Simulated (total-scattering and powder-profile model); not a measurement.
# MnCoAs: the same G(r) from short and from long data

MnCoAs (space group Pnma, No. 62), a = 6.135 Å, b = 3.623 Å and c = 6.961 Å (computed by DFT). G(r) was computed from the structure for neutrons, with the data cut at Q = 8, 16 and 25 Å⁻¹.

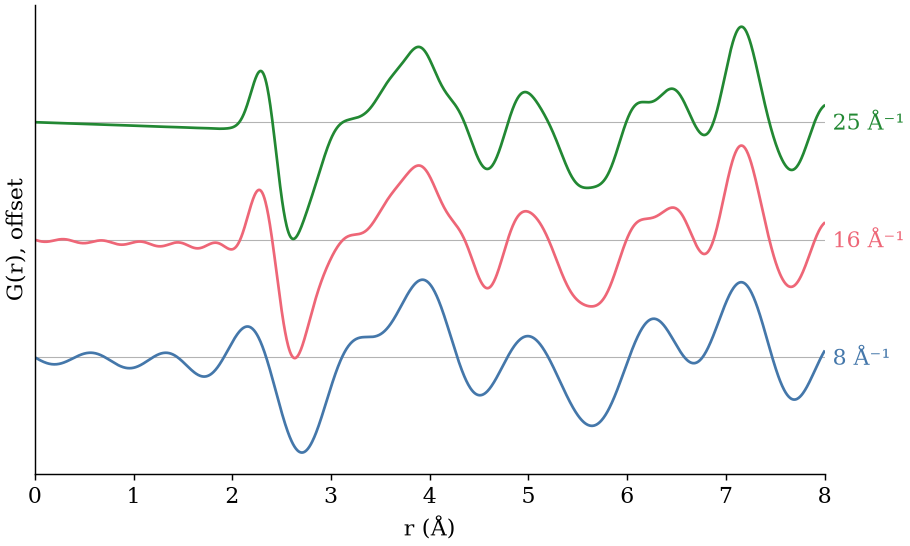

Two distances can be told apart only if they differ by about π/Q_max, which is 0.39 Å at 8 Å⁻¹ and 0.13 Å at 25 Å⁻¹. Thermal motion sets another limit: the pairs at the first distance alone give a peak about 0.27 Å wide, however far the data go. The cut also leaves ripples around every peak, with a period of about 2π/Q_max, 0.79 Å in the lowest curve. They are no distances, though they look like small peaks. Whether MnCoAs takes this structure at room conditions isn't tested here.
